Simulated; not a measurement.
# Lattice dynamics of LiF (Griceite, Fm-3m), part 3 of 3

Wanted: phonon frequencies of LiF (Griceite, Fm-3m) and what follows from them.

DFT LDA, scalar-relativistic, plane waves, PAW.

So far, highest frequency on the path or at a solved wavevector (cm⁻¹): step 6 (phonons on a q mesh) 668. The relaxed cell has a = 3.909 Å (conventional setting).

## 7. The same by displaced supercells

Finite displacements in a 2×2×2 supercell give force constants from forces alone. They are exact at the wavevectors that the supercell holds, where they check the linear-response result.

Contents of input.yaml:

```yaml
crystal:
  lattice:
    - [0.0, 1.9544544205, 1.9544544205]
    - [1.9544544205, 0.0, 1.9544544205]
    - [1.9544544205, 1.9544544205, 0.0]
  atoms:
    - { symbol: Li, position: [0.0, 0.0, 0.0] }
    - { symbol: F, position: [0.5, 0.5, 0.5] }
kpoints:
  mp_grid: { grid: [12, 12, 12] }
hamiltonian:
  xc: lda
scf:
  occupations: { method: fixed }
output:
  eigenvalues: true
phonons:
  method: fd
  supercell: [2, 2, 2]
  temperatures: { t_max: 1000, t_step: 50 }
  qpath:
    path:
      - [[0.0, 0.0, 0.0], [0.5, 0.0, 0.5], [0.625, 0.25, 0.625]]
      - [[0.375, 0.375, 0.75], [0.0, 0.0, 0.0], [0.5, 0.5, 0.5], [0.5, 0.25, 0.75], [0.5, 0.0, 0.5]]
    npoints: 10
  non_analytic_term:
    high_frequency_dielectric_tensor: [[2.1182, 0.0, 0.0], [0.0, 2.1182, 0.0], [0.0, 0.0, 2.1182]]
    born_effective_charges:
      - { species: Li, tensor: [[1.0405, 0.0, 0.0], [0.0, 1.0405, 0.0], [0.0, 0.0, 1.0405]] }
      - { species: F, tensor: [[-1.0405, 0.0, 0.0], [0.0, -1.0405, 0.0], [0.0, 0.0, -1.0405]] }
    source: "zone-centre run at this cell"
```

The run is started by

```
$ dft run input.yaml --threads 4 --pin off --max-ram 7168MiB --backend cpu --events-out ev --progress --plain --runs-dir out
```

Numbers of over 12 decimals in the logs are rounded to 6 here.

Output:

```text
[...]
Crystal: 16 atoms, lattice volume = 119.453 Å³
Basis set: ecut = 420 eV, 2277 PW (Γ)
Bands: 56, of which v1, the nominal top of the filled ones, is band 40 counted from 1 (39 counted from 0)
Symmetry: 384 space group operations
k-points: 16 of 216
[...]
SCF iter   1: F=—  HF=-7989.575524 eV  |F-HF|=—  |Δ(HF+E_count)|=         —  Δρ=2.48e-7  dr2=5.11e-11  ethr=1.00e-12  ⟨swp⟩=3.0  Hψ=2218  notcnv=0
[...]
SCF iter   2: F=-7989.575524 eV  HF=-7989.575524 eV  |F-HF|=3.64e-12  |Δ(HF+E_count)|=  1.27e-11  Δρ=9.04e-8  dr2=3.56e-12  ethr=1.00e-12  ⟨swp⟩=3.0  Hψ=2237  notcnv=0
SCF 1 converged in 2 iterations: F = -7989.575524 eV  dr2 = 3.56e-12
[...]
Symmetry: 8 space group operations
k-points: 30 of 216 (time reversal used)
[...]
SCF iter   7: F=-7989.575510 eV  HF=-7989.575510 eV  |F-HF|=2.73e-12  |Δ(HF+E_count)|=  3.64e-12  Δρ=3.05e-8  dr2=8.90e-13  ethr=1.00e-12  ⟨swp⟩=4.0  Hψ=5111  notcnv=0
SCF 2 converged in 7 iterations: F = -7989.575510 eV  dr2 = 8.90e-13
[...]
SCF iter   6: F=-7989.575505 eV  HF=-7989.575505 eV  |F-HF|=2.73e-12  |Δ(HF+E_count)|=  3.00e-11  Δρ=5.14e-8  dr2=1.62e-12  ethr=1.00e-12  ⟨swp⟩=4.0  Hψ=6052  notcnv=0
SCF 3 converged in 6 iterations: F = -7989.575505 eV  dr2 = 1.62e-12
[...]
SCF converged after 2 iterations
Free energy (F): -7989.575524 eV
[...]
Internal energy: -7989.575524 eV  (E = F + TS)
E sigma→0 (E₀):  -7989.575524 eV
Fermi energy:    1.350763 eV
[...]
--- Band table (eV; the first three rows and the last of 16) ---
  k-point 0: bands = [... 36 lower, 1.0874, 1.3504, 1.3504, 1.3504, 11.0478, 12.2228, 12.2228, 12.2228, ... 12 higher]
  k-point 1: bands = [... 36 lower, 1.1032, 1.1214, 1.3310, 1.3310, 11.2468, 12.2763, 12.5580, 12.5580, ... 12 higher]
  k-point 2: bands = [... 36 lower, 1.1491, 1.1491, 1.2803, 1.2803, 11.7136, 12.3283, 13.4489, 13.4489, ... 12 higher]
  k-point 15: bands = [... 36 lower, 0.8950, 0.8950, 1.0907, 1.0907, 13.3269, 13.3269, 13.3909, 13.3909, ... 12 higher]
--- Phonons: 2 displaced members + reference (amplitude 0.0025 Å, Σ member SCF iterations 13) ---
  symmetry images taken by strict's conditions (phonons.symmetry_images: auto; settled by no image being taken that strict refuses); asymmetry of the core-correction force 7.5e-16 eV/Å at the most on a site, 5.1e-15 eV/Å summed over every site of the supercell
  ASR residual: 2.239e-4 → 0.000e0 eV/Å²; symmetrization residual: 2.893e-5 eV/Å²
  largest component of a force at the reference: 4.9e-28 eV/Å
  ASR residual per site (eV/Å²): 7.76e-6 2.24e-4
  Γ frequencies (cm⁻¹): 0.00 0.00 0.00 339.21 339.21 339.21
[...]
```

Run time: 7.5 s. Hardware: 4 threads of Arm Neoverse V1, shared host; peak memory 0.53 GiB; 28 s of CPU time.

This step gave:

| Property | Result |
| --- | --- |
| atoms in the supercell | 16 |
| sum-rule residual before enforcement | 2.24e-4 eV/Å² |

Interpolated from a 2×2×2 supercell, rough between the solved points, with the LO-TO term (at Γ the limit along the path; where Γ stands inside the path, tables give the limit on arrival). Phonon branches along the path, in cm⁻¹:

| point | branch 1 | branch 2 | branch 3 | branch 4 | branch 5 | branch 6 |
| --- | --- | --- | --- | --- | --- | --- |
| Γ | 0 | 0 | 0 | 339 | 339 | 668 |
| X | 253 | 253 | 376 | 376 | 376 | 482 |
| U | 247 | 317 | 350 | 350 | 448 | 456 |
| jump to K | 247 | 317 | 350 | 350 | 448 | 456 |
| Γ | 0 | 0 | 0 | 339 | 339 | 668 |
| L | 231 | 231 | 317 | 317 | 398 | 625 |
| W | 283 | 326 | 326 | 390 | 432 | 432 |
| X | 253 | 253 | 376 | 376 | 376 | 482 |

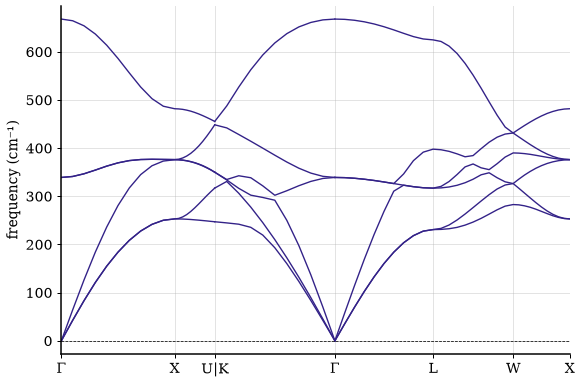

Phonon branches along the path.

The phonon density of states has structure finer than the step of the table below, so its rows give means over 50 cm⁻¹, whole bins alone (the curve runs from 5 to 665 cm⁻¹). Peaks (cm⁻¹: height): 245.0: 0.0281, 355.0: 0.0413.

Tetrahedra on a 28×28×28 mesh, mean over bins of 10 cm-1. Interpolated from a 2×2×2 supercell, rough between the solved points. The phonon density of states by wavenumber; means over each step:

| wavenumber (cm⁻¹) | phonon density of states (1/cm⁻¹/cell) |
| --- | --- |
| 50 | 2.7e-4 |
| 100 | 0.00116 |
| 150 | 0.00317 |
| 200 | 0.00884 |
| 250 | 0.0215 |
| 300 | 0.0164 |
| 350 | 0.0336 |
| 400 | 0.0138 |
| 450 | 0.00292 |
| 500 | 0.00470 |
| 550 | 0.00499 |
| 600 | 0.00575 |

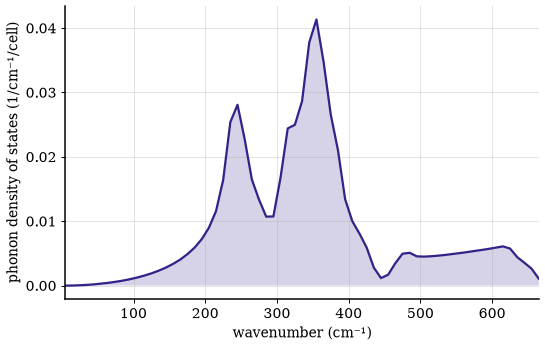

Phonon density of states against wavenumber.

At Γ the two methods differ by at most 0.0 cm⁻¹.

## 8. Results

| Quantity | Value |
| --- | --- |
| space group after relaxation (within 0.01 Å) | Fm-3m |
| volume per atom | 7.47 Å³ |
| gap on the k-mesh | 9.70 eV |
| highest optical mode at the zone centre (no LO-TO term) | 339 cm⁻¹ |
| top of the zone-centre spectrum with the field | 668 cm⁻¹ |
| lowest optical zone-centre mode | 339 cm⁻¹ |
| mean high-frequency dielectric constant | 2.12 |
| mean static dielectric constant | 8.22 |
| largest Born charge (third of the trace) | 1.04 e |
| lowest mode on the q mesh (acoustic modes at Γ apart) | 154 cm⁻¹ |
| highest frequency on the path or at a solved wavevector | 668 cm⁻¹ |
| zero-point energy per atom | 64.6 meV |
| heat capacity at 300 K | 19.7 J/(mol atoms K) |
| vibrational entropy at 300 K | 16.5 J/(mol atoms K) |
| Debye temperature (second moment) | 679 K |
| imaginary modes on the 4×4×4 q mesh | none |

In words: The structure is a minimum as far as tested: no mode is imaginary at the 8 irreducible wavevectors of the 4×4×4 mesh, and the softest away from the acoustic zeros lies at 154 cm⁻¹. Without the field, the optical modes at Γ form one degenerate level at 339 cm⁻¹. The highest mode in this list at Γ, 339.2 cm⁻¹, is mostly motion of Li (73 % of the kinetic energy). With the macroscopic field of the longitudinal modes the top of the zone-centre spectrum lies at 668 cm⁻¹, against 339 cm⁻¹ without it. Lattice motion raises the mean dielectric constant from 2.118 to 8.219. The strongest infrared line is at 339 cm⁻¹. Finite displacements and linear response differ by 0.0 cm⁻¹ in the highest zone-centre mode. These are harmonic frequencies at zero temperature: anharmonic shifts, linewidths and thermal expansion are left out.

[Logs are printed without paths, hosts, clocks, repeated set-up lines and the standing remarks that a program may print on its own settings, such as how far it seeks lower states.]

[Hosts, paths, dates, database ids (printed as entryN), source tags and the programs' standing remarks are cut or masked in the printed files.]
